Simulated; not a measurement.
# Phonon dispersion of Mo by LDA and PBEsol

Mo, cubic, space group Im3̄m (No. 229). Each set was computed at the lattice constants that its functional gives at zero pressure. Both runs share their settings: phonons by linear response on a 4 × 4 × 4 mesh of wavevectors (a plane-wave cutoff of 420 eV and 24 × 24 × 24 k-points).

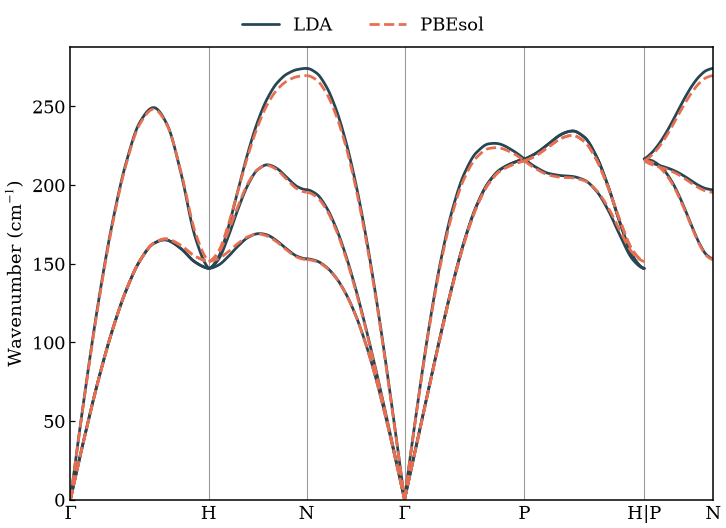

```
functional  lattice constants  highest frequency on the path
       LDA        a = 3.111 Å                       274 cm⁻¹
    PBEsol        a = 3.130 Å                       270 cm⁻¹
```

LDA has the smaller cell and the higher top frequency, PBEsol the larger cell and the lower: 1.8 % more volume goes with a top frequency 1.7 % lower. At H the lowest branch lies at 147 cm⁻¹ (LDA) and 152 cm⁻¹ (PBEsol).

Wall times of the underlying runs (DFPT phonons, Mo, 1 atom, k-mesh 24×24×24, cutoff 420 eV, q-mesh 4×4×4), on shared hosts:

| level | hardware | wall time |
| --- | --- | --- |
| LDA | 4 threads of AMD EPYC 7B13 (Zen 3) | 4.1 min |
| PBEsol | 4 threads of Arm Neoverse V1 | 5 min |
